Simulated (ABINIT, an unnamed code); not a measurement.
# Dysprosium (P6_3/mmc): electron-phonon coupling, part 3 of 6

Wanted: the coupling constant λ of Dysprosium (P6_3/mmc) at ambient pressure.

ABINIT 10.8.3; DFT PBE, scalar-relativistic, plane waves, PseudoDojo norm-conserving, 4f in core pseudopotentials.

So far. Step 4 (Ground state): The cell stands at -1.7 GPa: the relaxation ran with a smoothed and higher cutoff and on another k mesh. Step 5 (Zone-centre response): The acoustic modes at Γ come out as far as 1.1 cm⁻¹ from zero, where they should vanish, a small numerical error. The relaxed cell has a = 3.602, c = 5.638 Å (conventional setting).

### Step 7. Interpolated phonon bands

anaddb transforms the dynamical matrices to force constants and back along the path; points of the mesh come back as solved, but for the sum rule and, in polar crystals, the LO-TO term at Γ; the rest is interpolation.

The input, anaddb.abi:

```
ddb_filepath "all_DDB"
output_file "anaddb.abo"
outdata_prefix "anaddb"
ifcflag 1
ngqpt 4 4 2
nqshft 1
q1shft 0.0 0.0 0.0
asr 1
chneut 0
dipdip 0
dipquad 0
quadquad 0
enunit 0
eivec 0
nph1l 93
qph1l 
    0.0 0.0 0.0 1.0
    0.05 0.0 0.0 1.0
    0.1 0.0 0.0 1.0
    0.15 0.0 0.0 1.0
    0.2 0.0 0.0 1.0
    0.25 0.0 0.0 1.0
    0.3 0.0 0.0 1.0
    0.35 0.0 0.0 1.0
    0.4 0.0 0.0 1.0
    0.45 0.0 0.0 1.0
    0.5 0.0 0.0 1.0
    0.48333333 0.03333333 0.0 1.0
    0.46666667 0.06666667 0.0 1.0
    0.45 0.1 0.0 1.0
    0.43333333 0.13333333 0.0 1.0
    0.41666667 0.16666667 0.0 1.0
    0.4 0.2 0.0 1.0
    0.38333333 0.23333333 0.0 1.0
    0.36666667 0.26666667 0.0 1.0
    0.35 0.3 0.0 1.0
    0.33333333 0.33333333 0.0 1.0
    0.3 0.3 0.0 1.0
    0.26666667 0.26666667 0.0 1.0
    0.23333333 0.23333333 0.0 1.0
    0.2 0.2 0.0 1.0
    0.16666667 0.16666667 0.0 1.0
    0.13333333 0.13333333 0.0 1.0
    0.1 0.1 0.0 1.0
    0.06666667 0.06666667 0.0 1.0
    0.03333333 0.03333333 0.0 1.0
    0.0 0.0 0.0 1.0
    0.0 0.0 0.05 1.0
    0.0 0.0 0.1 1.0
    0.0 0.0 0.15 1.0
    0.0 0.0 0.2 1.0
    0.0 0.0 0.25 1.0
    0.0 0.0 0.3 1.0
    0.0 0.0 0.35 1.0
    0.0 0.0 0.4 1.0
    0.0 0.0 0.45 1.0
    0.0 0.0 0.5 1.0
    0.05 0.0 0.5 1.0
    0.1 0.0 0.5 1.0
    0.15 0.0 0.5 1.0
    0.2 0.0 0.5 1.0
    0.25 0.0 0.5 1.0
    0.3 0.0 0.5 1.0
    0.35 0.0 0.5 1.0
    0.4 0.0 0.5 1.0
    0.45 0.0 0.5 1.0
    0.5 0.0 0.5 1.0
    0.48333333 0.03333333 0.5 1.0
    0.46666667 0.06666667 0.5 1.0
    0.45 0.1 0.5 1.0
    0.43333333 0.13333333 0.5 1.0
    0.41666667 0.16666667 0.5 1.0
    0.4 0.2 0.5 1.0
    0.38333333 0.23333333 0.5 1.0
    0.36666667 0.26666667 0.5 1.0
    0.35 0.3 0.5 1.0
    0.33333333 0.33333333 0.5 1.0
    0.3 0.3 0.5 1.0
    0.26666667 0.26666667 0.5 1.0
    0.23333333 0.23333333 0.5 1.0
    0.2 0.2 0.5 1.0
    0.16666667 0.16666667 0.5 1.0
    0.13333333 0.13333333 0.5 1.0
    0.1 0.1 0.5 1.0
    0.06666667 0.06666667 0.5 1.0
    0.03333333 0.03333333 0.5 1.0
    0.0 0.0 0.5 1.0
    0.5 0.0 0.5 1.0
    0.5 0.0 0.45 1.0
    0.5 0.0 0.4 1.0
    0.5 0.0 0.35 1.0
    0.5 0.0 0.3 1.0
    0.5 0.0 0.25 1.0
    0.5 0.0 0.2 1.0
    0.5 0.0 0.15 1.0
    0.5 0.0 0.1 1.0
    0.5 0.0 0.05 1.0
    0.5 0.0 0.0 1.0
    0.33333333 0.33333333 0.5 1.0
    0.33333333 0.33333333 0.45 1.0
    0.33333333 0.33333333 0.4 1.0
    0.33333333 0.33333333 0.35 1.0
    0.33333333 0.33333333 0.3 1.0
    0.33333333 0.33333333 0.25 1.0
    0.33333333 0.33333333 0.2 1.0
    0.33333333 0.33333333 0.15 1.0
    0.33333333 0.33333333 0.1 1.0
    0.33333333 0.33333333 0.05 1.0
    0.33333333 0.33333333 0.0 1.0
```

The input, mrgddb.in:

```
all_DDB
merged
8
dfpt_gammao_DDB
dfpt_qo_DS1_DDB
dfpt_qo_DS2_DDB
dfpt_qo_DS3_DDB
dfpt_qo_DS4_DDB
dfpt_qo_DS5_DDB
dfpt_qo_DS6_DDB
dfpt_qo_DS7_DDB
```

Run with:

```console
$ mrgddb < mrgddb.in > mrgddb.log
$ OMP_NUM_THREADS=1 anaddb anaddb.abi > anaddb.log
```

Numbers of over 12 decimals in the logs are rounded to 6 here.

anaddb.abo, the main output file:

```text
[banners, grids, parts of the stress and lines that vanish by symmetry left out]
-outvars_anaddb: echo values of input variables ----------------------

 Flags :
[...]
Phonon wavevector (reduced coordinates) :  0.00000  0.00000  0.00000
 Phonon energies in Hartree :
[...]
Phonon frequencies in cm-1    :
-  0.000000E+00  0.000000E+00  0.000000E+00  6.324119E+01  6.324119E+01
-  1.072557E+02
[...]
Phonon wavevector (reduced coordinates) :  0.05000  0.00000  0.00000
 Phonon energies in Hartree :
[...]
Phonon frequencies in cm-1    :
-  7.855130E+00  8.963135E+00  1.579602E+01  6.396743E+01  6.485993E+01
-  1.074260E+02
[...]
Phonon wavevector (reduced coordinates) :  0.10000  0.00000  0.00000
 Phonon energies in Hartree :
[...]
Phonon frequencies in cm-1    :
-  1.621847E+01  1.783042E+01  3.094381E+01  6.599015E+01  6.922294E+01
-  1.078230E+02
[...]
Phonon wavevector (reduced coordinates) :  0.15000  0.00000  0.00000
 Phonon energies in Hartree :
[...]
Phonon frequencies in cm-1    :
-  2.500608E+01  2.646573E+01  4.494818E+01  6.903543E+01  7.513623E+01
-  1.081601E+02
[...]
Phonon wavevector (reduced coordinates) :  0.20000  0.00000  0.00000
 Phonon energies in Hartree :
[...]
Phonon frequencies in cm-1    :
-  3.359512E+01  3.468538E+01  5.753859E+01  7.297026E+01  8.124629E+01
-  1.081049E+02
[...]
Phonon wavevector (reduced coordinates) :  0.25000  0.00000  0.00000
 Phonon energies in Hartree :
[...]
Phonon frequencies in cm-1    :
-  4.117501E+01  4.228251E+01  6.858278E+01  7.777697E+01  8.647167E+01
-  1.074139E+02
  Phonon wavevector (reduced coordinates) :  0.30000  0.00000  0.00000
 Phonon energies in Hartree :
[...]
Phonon frequencies in cm-1    :
-  4.707128E+01  4.905491E+01  7.784827E+01  8.330758E+01  9.032333E+01
-  1.060248E+02
  Phonon wavevector (reduced coordinates) :  0.35000  0.00000  0.00000
 Phonon energies in Hartree :
[...]
Phonon frequencies in cm-1    :
-  5.102020E+01  5.480729E+01  8.461724E+01  8.904336E+01  9.326376E+01
-  1.040999E+02
  Phonon wavevector (reduced coordinates) :  0.40000  0.00000  0.00000
 Phonon energies in Hartree :
[...]
Phonon frequencies in cm-1    :
-  5.324624E+01  5.931410E+01  8.783125E+01  9.411688E+01  9.649299E+01
-  1.020282E+02
  Phonon wavevector (reduced coordinates) :  0.45000  0.00000  0.00000
 Phonon energies in Hartree :
[...]
Phonon frequencies in cm-1    :
-  5.425666E+01  6.226662E+01  8.854122E+01  9.760838E+01  9.935986E+01
-  1.003798E+02
  Phonon wavevector (reduced coordinates) :  0.50000  0.00000  0.00000
 Phonon energies in Hartree :
[...]
Phonon frequencies in cm-1    :
-  5.452919E+01  6.330940E+01  8.858151E+01  9.885194E+01  9.974121E+01
-  1.004517E+02
  Phonon wavevector (reduced coordinates) :  0.48333  0.03333  0.00000
 Phonon energies in Hartree :
[...]
Phonon frequencies in cm-1    :
-  5.502534E+01  6.348489E+01  8.843325E+01  9.884194E+01  9.945807E+01
-  1.002830E+02
  Phonon wavevector (reduced coordinates) :  0.46667  0.06667  0.00000
 Phonon energies in Hartree :
[...]
Phonon frequencies in cm-1    :
-  5.646608E+01  6.400941E+01  8.796845E+01  9.862092E+01  9.884446E+01
-  9.978355E+01
  Phonon wavevector (reduced coordinates) :  0.45000  0.10000  0.00000
 Phonon energies in Hartree :
[...]
Phonon frequencies in cm-1    :
-  5.872009E+01  6.487729E+01  8.715562E+01  9.726570E+01  9.892829E+01
-  9.897320E+01
[...]
Phonon wavevector (reduced coordinates) :  0.10000  0.00000  0.50000
 Phonon energies in Hartree :
[...]
Phonon frequencies in cm-1    :
-  4.972876E+01  4.972876E+01  5.176835E+01  5.176835E+01  8.381087E+01
-  8.381087E+01
  Phonon wavevector (reduced coordinates) :  0.15000  0.00000  0.50000
 Phonon energies in Hartree :
[...]
Phonon frequencies in cm-1    :
-  5.343257E+01  5.343257E+01  5.628248E+01  5.628248E+01  8.662678E+01
-  8.662678E+01
  Phonon wavevector (reduced coordinates) :  0.20000  0.00000  0.50000
 Phonon energies in Hartree :
[...]
Phonon frequencies in cm-1    :
-  5.776985E+01  5.776985E+01  6.011903E+01  6.011903E+01  9.012163E+01
-  9.012163E+01
  Phonon wavevector (reduced coordinates) :  0.25000  0.00000  0.50000
 Phonon energies in Hartree :
[...]
Phonon frequencies in cm-1    :
-  6.223439E+01  6.223439E+01  6.282715E+01  6.282715E+01  9.363038E+01
-  9.363038E+01
  Phonon wavevector (reduced coordinates) :  0.30000  0.00000  0.50000
 Phonon energies in Hartree :
[...]
Phonon frequencies in cm-1    :
-  6.450563E+01  6.450563E+01  6.640822E+01  6.640822E+01  9.653047E+01
-  9.653047E+01
  Phonon wavevector (reduced coordinates) :  0.35000  0.00000  0.50000
 Phonon energies in Hartree :
[...]
Phonon frequencies in cm-1    :
-  6.541768E+01  6.541768E+01  6.996735E+01  6.996735E+01  9.852735E+01
-  9.852735E+01
[...]
Phonon wavevector (reduced coordinates) :  0.33333  0.33333  0.05000
 Phonon energies in Hartree :
[...]
Phonon frequencies in cm-1    :
-  7.514101E+01  7.514101E+01  8.294837E+01  8.294837E+01  9.030543E+01
-  1.006944E+02
  Phonon wavevector (reduced coordinates) :  0.33333  0.33333  0.00000
 Phonon energies in Hartree :
[...]
Phonon frequencies in cm-1    :
-  7.890055E+01  7.890055E+01  7.935786E+01  7.935786E+01  9.021739E+01
-  1.007383E+02
-
```

Read from the output:

```
lowest frequency on the path : 0 cm⁻¹
```

Anaddb. Phonon branches along the path, in cm⁻¹:

```csv
point,branch 1,branch 2,branch 3,branch 4,branch 5,branch 6
Γ,0,0,0,63,63,107
M,54,63,89,99,100,100
K,79,79,79,79,90,101
Γ,0,0,0,63,63,107
A,46,46,46,46,82,82
L,66,66,75,75,100,100
H,49,49,96,96,101,101
A,46,46,46,46,82,82
jump to L,66,66,75,75,100,100
M,54,63,89,99,100,100
jump to H,49,49,96,96,101,101
K,79,79,79,79,90,101
```

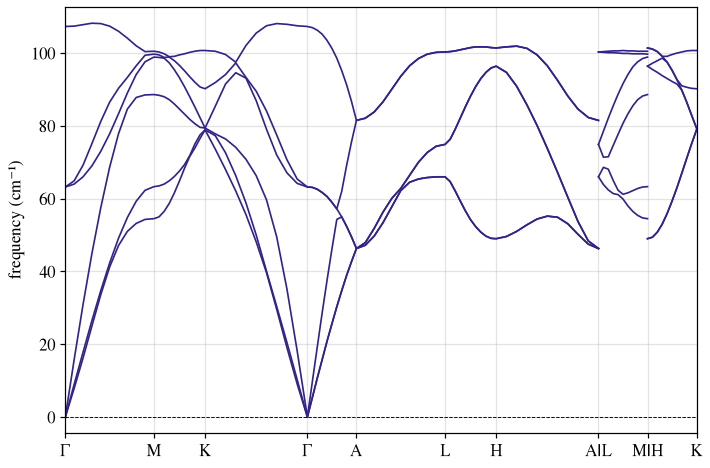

Phonon branches along the path.

All branches are real along the path.

### Step 8. Density of states

Sums over the zone need many more wavevectors than were solved, so the interpolation is sampled on a dense mesh.

The input, anaddb.abi:

```
ddb_filepath "all_DDB"
output_file "anaddb.abo"
outdata_prefix "anaddb"
ifcflag 1
ngqpt 4 4 2
nqshft 1
q1shft 0.0 0.0 0.0
asr 1
chneut 0
dipdip 0
dipquad 0
quadquad 0
prtdos 2
ng2qpt 14 14 8
dosdeltae 4.5563e-06
ntemper 11
temperinc 100.0
tempermin 0.0
```

Run with:

```console
$ OMP_NUM_THREADS=1 anaddb anaddb.abi > anaddb.log
```

anaddb.abo, the main output file:

```text
[banners, grids, parts of the stress and lines that vanish by symmetry left out]
-outvars_anaddb: echo values of input variables ----------------------

 Flags :
     ifcflag         1
 Miscellaneous information :
         asr         1
      chneut         0
 Interatomic Force Constants Inputs :
      dipdip         0
     dipquad         0
    quadquad         0
      ifcana         0
      ifcout         0
 Description of grid 1 :
        brav         1
       ngqpt         4         4         2
      nqshft         1
      q1shft
                     0.00000000E+00  0.00000000E+00  0.00000000E+00
 Phonon DOS information :
   dosdeltae  4.55630000E-06
    dossmear  4.55633525E-06
 Description of grid 2 (Fourier interp. or BZ sampling):
      ng2qpt        14        14         8
      ngrids         4
      q2shft         0.00000000E+00  0.00000000E+00  0.00000000E+00

================================================================================

 read the DDB information and perform some checks

  ==== Info on the Cryst% object ====
 Real(R)+Recip(G) space primitive vectors, cartesian coordinates (Bohr,Bohr^-1):
 R(1)=  6.8072027  0.0000000  0.0000000  G(1)=  0.1469032  0.0848146  0.0000000
 R(2)= -3.4036014  5.8952105  0.0000000  G(2)=  0.0000000  0.1696292  0.0000000
 R(3)=  0.0000000  0.0000000 10.6551464  G(3)=  0.0000000  0.0000000  0.0938514
 Unit cell volume ucvol=  4.2758988E+02 bohr^3
 Angles (23,13,12)=  9.00000000E+01  9.00000000E+01  1.20000000E+02 degrees
 Time-reversal symmetry is present
 Reduced atomic positions [iatom, xred, symbol]:
    1)    0.3333333  0.6666667  0.2500000  Dy
    2)    0.6666667  0.3333333  0.7500000  Dy

 DDB file with 8 blocks has been read.

================================================================================

 Calculation of the interatomic forces

       Homogeneous q point set in the B.Z.
 Grid q points  :       32
  1)   0.00000000E+00  0.00000000E+00  0.00000000E+00
  2)   2.50000000E-01  0.00000000E+00  0.00000000E+00
  3)   5.00000000E-01  0.00000000E+00  0.00000000E+00
  4)  -2.50000000E-01  0.00000000E+00  0.00000000E+00
  5)   0.00000000E+00  2.50000000E-01  0.00000000E+00
  6)   2.50000000E-01  2.50000000E-01  0.00000000E+00
  7)   5.00000000E-01  2.50000000E-01  0.00000000E+00
  8)  -2.50000000E-01  2.50000000E-01  0.00000000E+00
  9)   0.00000000E+00  5.00000000E-01  0.00000000E+00
 10)   2.50000000E-01  5.00000000E-01  0.00000000E+00
 11)   5.00000000E-01  5.00000000E-01  0.00000000E+00
 12)  -2.50000000E-01  5.00000000E-01  0.00000000E+00
 13)   0.00000000E+00 -2.50000000E-01  0.00000000E+00
 14)   2.50000000E-01 -2.50000000E-01  0.00000000E+00
[...]
26)   2.50000000E-01  5.00000000E-01  5.00000000E-01
 27)   5.00000000E-01  5.00000000E-01  5.00000000E-01
 28)  -2.50000000E-01  5.00000000E-01  5.00000000E-01
 29)   0.00000000E+00 -2.50000000E-01  5.00000000E-01
 30)   2.50000000E-01 -2.50000000E-01  5.00000000E-01
 31)   5.00000000E-01 -2.50000000E-01  5.00000000E-01
 32)  -2.50000000E-01 -2.50000000E-01  5.00000000E-01

 The interatomic forces have been obtained

================================================================================

 Calculation of phonon density of states

 Average speed of sound partial sums:     0.9121537976E-03 (at units)
-                                   =           1.9955 [km/s]

 Debye frequency from partial sums:     0.4719281899E-03 (Ha)
-                                 =     0.3105138323E+01 (THz)
-Debye temperature from partial sums:     0.1490231359E+03 (K)

 Average speed of sound:     0.8857123037E-03 (at units)
-                      =           1.9377 [km/s]

 Debye frequency from DOS:     0.4582479461E-03 (Ha)
-                        =     0.3015126642E+01 (THz)
-Debye temperature from DOS:     0.1447032565E+03 (K)

-
```

This step gave:

| Property | Result |
| --- | --- |
| share of modes beyond 3i cm⁻¹ on the dense interpolated mesh | 0 |
| zero-point energy per atom | 14.22 meV |
| heat capacity at 300 K | 24.65 J/(mol atoms K) |
| vibrational entropy at 300 K | 51.19 J/(mol atoms K) |

The phonon density of states has structure finer than the step of the table below, so its rows give means over 10 cm⁻¹, whole bins alone (the curve runs from -30 to 137 cm⁻¹). Peaks (cm⁻¹: height): 56.0: 0.118, 101.0: 0.255.

Tetrahedra. Phonon density of states against wavenumber; means over each step:

```
wavenumber (cm⁻¹)  phonon density of states (1/cm⁻¹/cell)
                0                                  2.4e-5
               10                                  7.8e-4
               20                                 0.00386
               30                                 0.00957
               40                                  0.0207
               50                                  0.0729
               60                                  0.0937
               70                                  0.0685
               80                                  0.0874
               90                                  0.0897
              100                                   0.143
              110                                  0.0131
              120                                       0
```

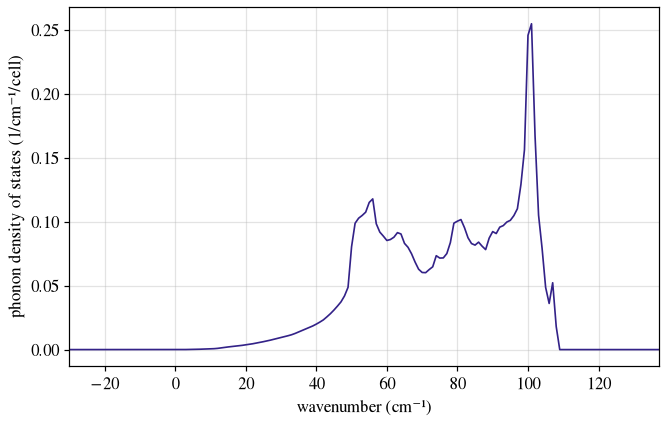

Phonon density of states, plotted against wavenumber.

Harmonic thermodynamic functions per atom, summed over the density of states scaled to three modes an atom; melting is ignored. Thermodynamic functions:

```
T (K)  F_vib (meV/atom)  S (J/mol-atom/K)  C_V (J/mol-atom/K)
    0             14.22                 0                   0
   50              12.3             11.01               16.83
  100              2.73             24.93               22.45
  200            -32.44             41.26               24.28
  300            -80.68             51.19               24.65
  400            -137.6              58.3               24.78
  500              -201             63.84               24.84
  600            -269.6             68.37               24.87
  700            -342.5              72.2               24.89
  800            -419.1             75.53                24.9
  900            -498.9             78.46               24.91
 1000            -581.6             81.08               24.92
```

At 300 K the heat capacity has reached 99 % of the Dulong-Petit value.

### Step 9. Levels on a dense mesh

The coupling is a sum over pairs of states at the Fermi level and needs a much denser mesh than the density does.

The input, nscf.abi:

```
# bands on a dense mesh
iscf -2
getden_filepath "gso_DEN"
tolwfr 1.0d-16
nbdbuf 2
prtwf 1

# basis, mesh and filling
ecut 19.0
ngkpt 24 24 12
nshiftk 1
shiftk 0.0 0.0 0.0
istwfk *1
occopt 7
tsmear 0.01
nband 18
nstep 100
diemac 1000000.0
prtebands 0
prtgsr 0

# cell and atoms
acell 6.807202737 6.807202737 10.65514636
rprim 
    1.0 0.0 0.0
    -0.5 0.8660254038 0.0
    0.0 0.0 1.0
ntypat 1
znucl 66
natom 2
typat 1 1
xred 
    1/3 2/3 0.25
    2/3 1/3 0.75
pp_dirpath "./pseudo"
pseudos "Dy.upf"
```

Run with:

```console
$ OMP_NUM_THREADS=1 mpirun -n 16 abinit nscf.abi > nscf.log
```

nscf.abo, the main output file:

```text
[banners, grids, parts of the stress and lines that vanish by symmetry left out]
- input  file    -> nscf.abi
- output file    -> nscf.abo
- root for input  files -> nscfi
[...]
Symmetries : space group P6_3/m m c (#194); Bravais hP (primitive hexag.)
[...]
mpw =        1725          nfft =       40500          nkpt =         427
[...]
== DATASET  1 ==================================================================
[...]
cutoff_energies: {ecut:  19.0, pawecutdg:  -1.0, }
[...]
-outvars: echo values of variables after computation
            acell      6.8072027370E+00  6.8072027370E+00  1.0655146360E+01 Bohr
================================================================================
```

(Part 3 of 6 ends here.)

[Host names and launcher messages were left out of these logs when they were recorded.]

[Logs are printed without paths, hosts, clocks, repeated set-up lines and the standing remarks that a program may print on its own settings, such as how far it seeks lower states.]

[Hosts, paths, dates, database ids (printed as entryN), source tags and the programs' standing remarks are cut or masked in the printed files.]
